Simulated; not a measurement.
# SiPHO (singlet): one geometry, many settings at a displaced geometry (v2)

What do other methods and options give for SiPHO (singlet) at this geometry, and how long do they take?

The runs use an electronic-structure code, Gaussian basis; the settings change from run to run.

12 further runs of the same task are left out: 5 that didn't finish, 7 set aside as unsound or not needed.

**1. What is computed**

The geometry is a PBE0/def2-TZVP stationary point (not a proven minimum) with its atoms shifted at random (size 0.100 Å).

4 atoms, charge 0, spin multiplicity 1.

Atoms are counted from 1 here; the program's logs count them from 0.

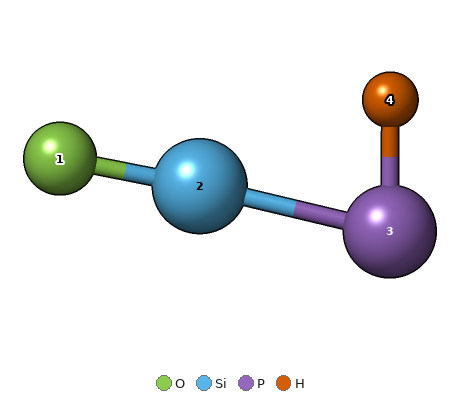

The structure; oxygen green, silicon blue, phosphorus purple, hydrogen orange; atoms are numbered from 1 in the order of the file.

**2. MP2 on UHF/STO-3G**

in.yaml

```yaml
crystal:
  periodic: [false, false, false]
  atoms:
    - {symbol: O, position_ang: [0.096880, 0.030578, 2.046004]}
    - {symbol: Si, position_ang: [-0.067994, 0.019538, 0.548592]}
    - {symbol: P, position_ang: [0.008626, -0.075488, -1.513205]}
    - {symbol: H, position_ang: [0.091735, 1.289929, -1.262652]}
basis:
  gaussian: {orbitals: STO-3G}
magnetization: {spin_polarized: true, initial_magnetization: 0}
correlation: {method: mp2, electrons: all}
scf: {lower_state_search: off}
```

On the command line:

```bash
$ dft run in.yaml --threads 1 --pin off --events-out ev --progress --plain --max-ram 2393MiB
```

The log of the run:

```text
Functional definition: HF
  name "HF"
  cite "Fock, Z. Phys. 61, 126 (1930) doi:10.1007/BF01340294"
  parent pbe
  exchange = exact_x
  correlation = 0
these checks for a lower state are left out or cut short: stability, starts, cluster_reference, orbital_swaps, neighbouring_geometries, increment
276 factors; integrals over basis functions are off by at most 4.3e-5 eV
mean field evaluation 1: about -18955.7306 eV, gradient 2.5e1 eV
mean field evaluation 2: about -18955.7616 eV, gradient 2.5e1 eV
mean field evaluation 4: about -18960.7530 eV, gradient 2.4e0 eV
mean field evaluation 8: about -18960.8195 eV, gradient 1.6e-2 eV
mean field -18960.81947215 eV, -696.7972634965 hartree, gradient 8.8e-6 eV, S^2 0.000000; 0 other end points of the search recorded, 0 dependent functions left out
reference -18960.81947215 eV, -696.7972634965 hartree; 19, 19 occupied and 5, 5 virtual orbitals, 276 factors
second order -4.93472782 eV of doubles, -0.00000000 eV of singles
Total energy: -18965.75419997 eV, -696.9786113991 hartree
Checks for a lower state left out: stability, starts, cluster_reference, orbital_swaps, neighbouring_geometries, increment
```

Wall time 1 s (1 thread of Intel Xeon at 2.50GHz, shared host).

From the report: ⟨S²⟩ of the determinant 0.000 (pure singlet: 0.00).

**3. CCSD(T) on RHF/cc-pVDZ**

Changes to in.yaml since step 2:

```diff
@@ -8,5 +8,5 @@
 basis:
-  gaussian: {orbitals: STO-3G}
-magnetization: {spin_polarized: true, initial_magnetization: 0}
-correlation: {method: mp2, electrons: all}
-scf: {lower_state_search: off}
+  gaussian: {orbitals: cc-pVDZ}
+magnetization: {spin_polarized: false}
+hamiltonian: {pseudopotentials: {relativity: scalar}}
+correlation: {method: ccsd_t, electrons: outside_noble_gas}
```

Same command.

The log of the run, cut to the lines that bear on the results:

```text
Functional definition: HF
  name "HF"
  cite "Fock, Z. Phys. 61, 126 (1930) doi:10.1007/BF01340294"
  parent pbe
[...]
550 factors; integrals over basis functions are off by at most 1.2e-3 eV
[...]
mean field -19221.80755720 eV, -706.3883987178 hartree, gradient 1.9e-6 eV, S^2 0.000000; 1 other end points of the search recorded, 0 dependent functions left out
11 core orbitals not correlated: weight in the atoms' cores, before any rotation towards them, 1.000 or more for the frozen orbitals, at most 0.000 for the correlated occupied ones
reference -19221.80755720 eV, -706.3883987178 hartree; 8, 8 occupied and 36, 36 virtual orbitals, 550 factors
second order -10.83785610 eV of doubles, -0.00000000 eV of singles
cycle   1  -10.69970901 eV  change    1.4e-1 eV  update   1.4e-1
[...]
cycle  11  -11.26742646 eV  change    7.1e-6 eV  update   1.2e-5
perturbative correction -0.50210244 eV, -0.0184519243 hartree
Total energy: -19233.57708609 eV, -706.8209209270 hartree
Relativity: scalar
```

Wall time 7 s (1 thread of Intel Xeon at 2.50GHz, shared host).

From the report: correlation -11.7695 eV; T1 0.025; largest double amplitude 0.05.

**4. MP2 on UHF/cc-pVDZ**

Changes to in.yaml since step 3:

```diff
@@ -9,4 +9,5 @@
   gaussian: {orbitals: cc-pVDZ}
-magnetization: {spin_polarized: false}
-hamiltonian: {pseudopotentials: {relativity: scalar}}
-correlation: {method: ccsd_t, electrons: outside_noble_gas}
+magnetization: {spin_polarized: true, initial_magnetization: 0}
+hamiltonian: {pseudopotentials: {relativity: none}}
+correlation: {method: mp2, electrons: outside_noble_gas}
+accuracy: high
```

The command is unchanged.

The log of the run, cut to the lines that bear on the results:

```text
Functional definition: HF
  name "HF"
  cite "Fock, Z. Phys. 61, 126 (1930) doi:10.1007/BF01340294"
  parent pbe
[...]
1131 factors; integrals over basis functions are off by at most 3.8e-9 eV
[...]
mean field -19185.87385858 eV, -705.0678596504 hartree, gradient 2.4e-8 eV, S^2 0.000000; 4 other end points of the search recorded, 0 dependent functions left out
11 core orbitals not correlated: weight in the atoms' cores, before any rotation towards them, 1.000 or more for the frozen orbitals, at most 0.000 for the correlated occupied ones
reference -19185.87385858 eV, -705.0678596504 hartree; 8, 8 occupied and 36, 36 virtual orbitals, 1131 factors
second order -10.82746348 eV of doubles, -0.00000000 eV of singles
Total energy: -19196.70132206 eV, -705.4657615941 hartree
```

Wall time 12 s (1 thread of Intel Xeon at 2.50GHz, shared host).

From the report: ⟨S²⟩ of the determinant 0.000 (pure singlet: 0.00).

**5. BCCD/6-31G**

in.yaml

```yaml
crystal:
  periodic: [false, false, false]
  atoms:
    - {symbol: O, position_ang: [0.096880, 0.030578, 2.046004]}
    - {symbol: Si, position_ang: [-0.067994, 0.019538, 0.548592]}
    - {symbol: P, position_ang: [0.008626, -0.075488, -1.513205]}
    - {symbol: H, position_ang: [0.091735, 1.289929, -1.262652]}
basis:
  gaussian: {orbitals: 6-31G}
magnetization: {spin_polarized: false}
hamiltonian: {xc: {name: PBE0}}
correlation: {method: bccd, electrons: valence}
```

The command is unchanged.

The log of the run, cut to the lines that bear on the results:

```text
Functional definition: PBE0
  name "PBE0"
  cite "Adamo & Barone, J. Chem. Phys. 110, 6158 (1999) doi:10.1063/1.478522"
  cite "Perdew, Burke & Ernzerhof, Phys. Rev. Lett. 77, 3865 (1996) doi:10.1103/PhysRevLett.77.3865"
  parent pbe
[...]
388 factors; integrals over basis functions are off by at most 2.3e-4 eV
[...]
mean field -19215.49541660 eV, -706.1564318296 hartree, gradient 1.4e-6 eV, S^2 0.000000; 0 other end points of the search recorded, 0 dependent functions left out
11 core orbitals not correlated: weight in the atoms' cores, before any rotation towards them, 1.000 or more for the frozen orbitals, at most 0.000 for the correlated occupied ones
reference -19180.56527557 eV, -704.8727728230 hartree; 8, 8 occupied and 18, 18 virtual orbitals, 388 factors
second order -7.92455037 eV of doubles, -0.42550210 eV of singles
cycle   1  -6.54330024 eV  change     1.8e0 eV  update   2.2e-1
[...]
cycle  13  -7.52047167 eV  change   -1.0e-6 eV  update   6.5e-6
Total energy: -19188.08574723 eV, -705.1491450592 hartree
```

Run time: 7 s. Hardware: 1 thread of Intel Xeon at 2.50GHz, shared host.

From the report: correlation -7.5205 eV; largest double amplitude 0.05.

**6. CCSD on UHF/6-31G**

Changes to in.yaml since step 5:

```diff
@@ -9,4 +9,4 @@
   gaussian: {orbitals: 6-31G}
-magnetization: {spin_polarized: false}
-hamiltonian: {xc: {name: PBE0}}
-correlation: {method: bccd, electrons: valence}
+magnetization: {spin_polarized: true, initial_magnetization: 0}
+correlation: {method: ccsd, electrons: outside_noble_gas, diis_vectors: 4}
+scf: {lower_state_search: off}
```

Launched as before.

The log of the run, cut to the lines that bear on the results:

```text
Functional definition: HF
  name "HF"
  cite "Fock, Z. Phys. 61, 126 (1930) doi:10.1007/BF01340294"
  parent pbe
[...]
388 factors; integrals over basis functions are off by at most 2.3e-4 eV
[...]
mean field -19181.10516181 eV, -704.8926132766 hartree, gradient 2.9e-6 eV, S^2 0.000000; 0 other end points of the search recorded, 0 dependent functions left out
11 core orbitals not correlated: weight in the atoms' cores, before any rotation towards them, 1.000 or more for the frozen orbitals, at most 0.000 for the correlated occupied ones
reference -19181.10516181 eV, -704.8926132766 hartree; 8, 8 occupied and 18, 18 virtual orbitals, 388 factors
second order -7.08691856 eV of doubles, -0.00000000 eV of singles
cycle   1  -6.51413560 eV  change    5.7e-1 eV  update   1.7e-1
[...]
cycle  12  -7.12808884 eV  change   -6.7e-6 eV  update   1.8e-5
Total energy: -19188.23325065 eV, -705.1545657099 hartree
Checks for a lower state left out: stability, starts, cluster_reference, orbital_swaps, neighbouring_geometries, increment
```

It took 3 s on 1 thread of Intel Xeon at 2.50GHz, shared host.

From the report: ⟨S²⟩ of the determinant 0.000 (pure singlet: 0.00); correlation -7.1281 eV; T1 0.029; largest double amplitude 0.05.

**7. CCSD(T) on UHF/6-31G**

Changes to in.yaml since step 6:

```diff
@@ -10,3 +10,4 @@
 magnetization: {spin_polarized: true, initial_magnetization: 0}
-correlation: {method: ccsd, electrons: outside_noble_gas, diis_vectors: 4}
-scf: {lower_state_search: off}
+correlation: {method: ccsd_t, electrons: outside_noble_gas}
+scf: {lower_state_search: light}
+output: {forces: true}
```

Launched as before.

The log of the run, cut to the lines that bear on the results:

```text
Functional definition: HF
  name "HF"
  cite "Fock, Z. Phys. 61, 126 (1930) doi:10.1007/BF01340294"
  parent pbe
[...]
388 factors; integrals over basis functions are off by at most 2.3e-4 eV
[...]
mean field -19181.10516181 eV, -704.8926132766 hartree, gradient 2.9e-6 eV, S^2 0.000000; 4 other end points of the search recorded, 0 dependent functions left out
determinant -19181.10516181 eV, -704.8926132766 hartree, with singles and doubles -19188.23271345 eV, -705.1545459680 hartree
determinant -19179.03243480 eV, -704.8164419637 hartree, with singles and doubles -19185.41785874 eV, -705.0511019656 hartree
11 core orbitals not correlated: weight in the atoms' cores, before any rotation towards them, 1.000 or more for the frozen orbitals, at most 0.000 for the correlated occupied ones
reference -19181.10516181 eV, -704.8926132766 hartree; 8, 8 occupied and 18, 18 virtual orbitals, 388 factors
second order -7.08691856 eV of doubles, -0.00000000 eV of singles
cycle   1  -7.12828607 eV  change   -7.3e-4 eV  update   1.4e-3
[...]
cycle  11  -7.12807905 eV  change   -6.6e-7 eV  update   5.1e-7
perturbative correction -0.35488895 eV, -0.0130419282 hartree
[...]
Total energy: -19188.58812981 eV, -705.1676072783 hartree
Atom 0 at     0.096880     0.030578     2.046004 Å, force     0.576305     0.043464     5.976757 eV/Å
Atom 1 at    -0.067994     0.019538     0.548592 Å, force    -0.654101    -0.375096    -3.124868 eV/Å
Atom 2 at     0.008626    -0.075488    -1.513205 Å, force    -0.072480    -1.732929    -2.530828 eV/Å
Atom 3 at     0.091735     1.289929    -1.262652 Å, force     0.150276     2.064561    -0.321061 eV/Å
Dipole moment:    -0.054043     0.110108    -0.302468 e Å
```

Wall time 17 s (1 thread of Intel Xeon at 2.50GHz, shared host).

From the report: ⟨S²⟩ of the determinant 0.000 (pure singlet: 0.00); correlation -7.4830 eV; T1 0.029; largest double amplitude 0.05.

**8. HF/def2-SVP**

Changes to in.yaml since step 7:

```diff
@@ -8,6 +8,5 @@
 basis:
-  gaussian: {orbitals: 6-31G}
+  gaussian: {orbitals: def2-SVP}
 magnetization: {spin_polarized: true, initial_magnetization: 0}
-correlation: {method: ccsd_t, electrons: outside_noble_gas}
-scf: {lower_state_search: light}
-output: {forces: true}
+hamiltonian: {xc: hf}
+output: {orbitals: {seedname: orbitals}}
```

Same command.

The log of the run:

```text
Functional definition: HF
  name "HF"
  cite "Fock, Z. Phys. 61, 126 (1930) doi:10.1007/BF01340294"
  parent pbe
  exchange = exact_x
  correlation = 0
506 factors; integrals over basis functions are off by at most 1.2e-3 eV
mean field evaluation 1: about -19174.5569 eV, gradient 3.0e1 eV
mean field evaluation 2: about -19174.5586 eV, gradient 3.0e1 eV
mean field evaluation 4: about -19178.5935 eV, gradient 2.0e0 eV
mean field evaluation 8: about -19178.6431 eV, gradient 2.1e-3 eV
mean field evaluation 16: about -19178.4229 eV, gradient 1.4e0 eV
mean field evaluation 32: about -19177.2962 eV, gradient 6.2e0 eV
mean field -19178.64307081 eV, -704.8021331011 hartree, gradient 1.1e-5 eV, S^2 0.000000; 0 other end points of the search recorded, 0 dependent functions left out
reference -19178.64307081 eV, -704.8021331011 hartree; 19, 19 occupied and 36, 36 virtual orbitals, 506 factors
Total energy: -19178.64307081 eV, -704.8021331011 hartree
```

It took 7 s on 1 thread of Intel Xeon at 2.50GHz, shared host.

From the report: ⟨S²⟩ of the determinant 0.000 (pure singlet: 0.00).

**9. MP2 on UHF/cc-pVDZ**

Changes to in.yaml since step 8:

```diff
@@ -8,5 +8,4 @@
 basis:
-  gaussian: {orbitals: def2-SVP}
+  gaussian: {orbitals: cc-pVDZ}
 magnetization: {spin_polarized: true, initial_magnetization: 0}
-hamiltonian: {xc: hf}
-output: {orbitals: {seedname: orbitals}}
+correlation: {method: mp2, electrons: outside_noble_gas}
```

Launched as before.

The log of the run:

```text
Functional definition: HF
  name "HF"
  cite "Fock, Z. Phys. 61, 126 (1930) doi:10.1007/BF01340294"
  parent pbe
  exchange = exact_x
  correlation = 0
550 factors; integrals over basis functions are off by at most 1.2e-3 eV
mean field evaluation 1: about -19181.7843 eV, gradient 3.0e1 eV
mean field evaluation 2: about -19181.8246 eV, gradient 3.0e1 eV
mean field evaluation 4: about -19185.8157 eV, gradient 2.0e0 eV
mean field evaluation 8: about -19185.8722 eV, gradient 2.6e-1 eV
mean field evaluation 16: about -19184.5101 eV, gradient 6.2e0 eV
mean field evaluation 32: about -19185.8734 eV, gradient 9.5e-2 eV
mean field -19185.87372403 eV, -705.0678547059 hartree, gradient 2.5e-6 eV, S^2 0.000000; 4 other end points of the search recorded, 0 dependent functions left out
11 core orbitals not correlated: weight in the atoms' cores, before any rotation towards them, 1.000 or more for the frozen orbitals, at most 0.000 for the correlated occupied ones
reference -19185.87372403 eV, -705.0678547059 hartree; 8, 8 occupied and 36, 36 virtual orbitals, 550 factors
second order -10.82742341 eV of doubles, -0.00000000 eV of singles
Total energy: -19196.70114745 eV, -705.4657551773 hartree
```

It took 8.1 s on 1 thread of Intel Xeon at 2.50GHz, shared host.

From the report: ⟨S²⟩ of the determinant 0.000 (pure singlet: 0.00).

**10. CISD/cc-pVDZ**

Changes to in.yaml since step 9:

```diff
@@ -9,3 +9,4 @@
   gaussian: {orbitals: cc-pVDZ}
-magnetization: {spin_polarized: true, initial_magnetization: 0}
-correlation: {method: mp2, electrons: outside_noble_gas}
+correlation: {active_space: {ras: {orbitals: [8, 0, 36], electrons: 16, max_holes: 2, max_particles: 2}, fixed_orbitals: true}}
+scf: {lower_state_search: off}
+output: {forces: true}
```

The command is unchanged.

The log of the run, cut to the lines that bear on the results:

```text
Functional definition: HF
  name "HF"
  cite "Fock, Z. Phys. 61, 126 (1930) doi:10.1007/BF01340294"
  parent pbe
[...]
550 factors; integrals over basis functions are off by at most 1.2e-3 eV
[...]
mean field -19185.87372403 eV, -705.0678547059 hartree, gradient 1.9e-6 eV, S^2 0.000000; 0 other end points of the search recorded, 0 dependent functions left out
reference -19185.87372403 eV, -705.0678547059 hartree; 19, 19 occupied and 36, 36 virtual orbitals, 550 factors
state -19195.76681622 eV, -705.4314191382 hartree
[...]
Total energy: -19195.76681622 eV, -705.4314191382 hartree
Atom 0 at     0.096880     0.030578     2.046004 Å, force    -0.084303     0.099830     1.368055 eV/Å
Atom 1 at    -0.067994     0.019538     0.548592 Å, force     0.229773    -0.319669    -1.019639 eV/Å
Atom 2 at     0.008626    -0.075488    -1.513205 Å, force    -0.235241    -1.009429    -0.316198 eV/Å
Atom 3 at     0.091735     1.289929    -1.262652 Å, force     0.089771     1.229268    -0.032218 eV/Å
Dipole moment:    -0.074400     0.099524    -0.373625 e Å
Checks for a lower state left out: starts, cluster_reference, orbital_swaps, neighbouring_geometries, increment
```

Run time: 22 s. Hardware: 1 thread of Intel Xeon at 2.50GHz, shared host.

From the report: 118,801 determinants.

**11. The runs in one table**

| level | correlated | functions | energy (eV) | time |
| --- | --- | --- | --- | --- |
| MP2 on UHF/STO-3G | all | 24 | -18965.7542 | 1 s |
| CCSD(T) on RHF/cc-pVDZ (relativity set) | outside noble gas | 55 | -19233.5771 | 7 s |
| MP2 on UHF/cc-pVDZ | outside noble gas | 55 | -19196.7013 | 12 s |
| BCCD/6-31G (on PBE0 orbitals) | valence | 37 | -19188.0857 | 7 s |
| CCSD on UHF/6-31G | outside noble gas | 37 | -19188.2333 | 3 s |
| CCSD(T) on UHF/6-31G | outside noble gas | 37 | -19188.5881 | 17 s |
| HF/def2-SVP |  | 55 | -19178.6431 | 7 s |
| MP2 on UHF/cc-pVDZ | outside noble gas | 55 | -19196.7011 | 8.1 s |
| CISD/cc-pVDZ | outside noble gas | 55 | -19195.7668 | 22 s |

**12. Outcome**

| quantity | value |
| --- | --- |
| runs | 9 |
| quickest | MP2 on UHF/STO-3G, 1 s |
| slowest | CISD/cc-pVDZ, 22 s |

**Reading.** Total energies in different bases, with other cores or another treatment of relativity can't be set against each other. CISD/cc-pVDZ took 22 times as long as MP2 on UHF/STO-3G; the jobs differ in more than the method.
